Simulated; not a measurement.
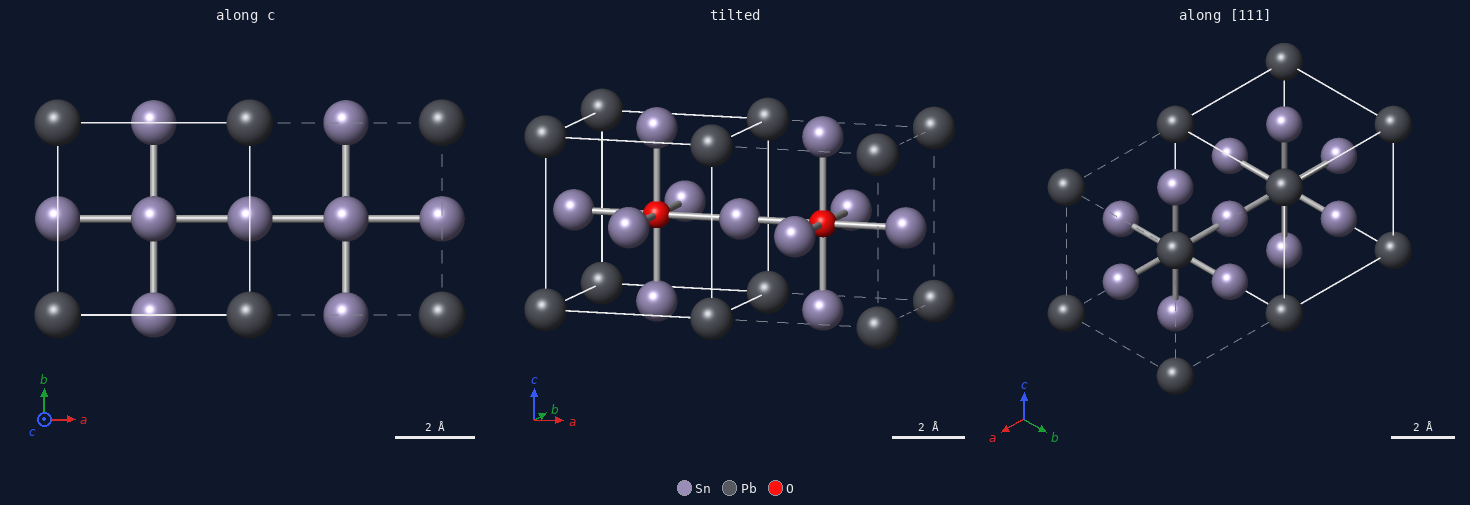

An orthographic ball-and-stick view of the structure, along the c axis, slightly off an axis and along [111]. A block of 2×1×1 cells is shown, with one conventional unit cell in solid outline.

Give a description of the structure.

- It has the composition Sn$_{3}$PbO.
- Space group Pm-3m (No. 221), lattice primitive cubic.
- In terms of structure types, this is cubic antiperovskite.
- The cell comprises 1 formula unit: 3 Sn, 1 Pb, 1 O.
- About every Sn there are two O in a linear arrangement at about 2.5 Å. Each O has six Sn in an octahedral arrangement at about 2.5 Å.
- The bonds build a three-dimensional framework; Pb atoms get no bond from the drawing's distance rule.

Origin of the cell: a structure as deposited in the Crystallography Open Database, with elements exchanged, so it need not be a known form of the compound. The geometry comes from a coarse first relaxation with DFT r2SCAN, scalar-relativistic, plane waves, PAW.

Run time: the r2SCAN cell relaxation behind this (5 atoms in its input) took 70 s of wall time on one thread of Arm Neoverse V1, with a peak memory of 0.63 GiB. The host was shared, so the time is rough. The program was a development build.
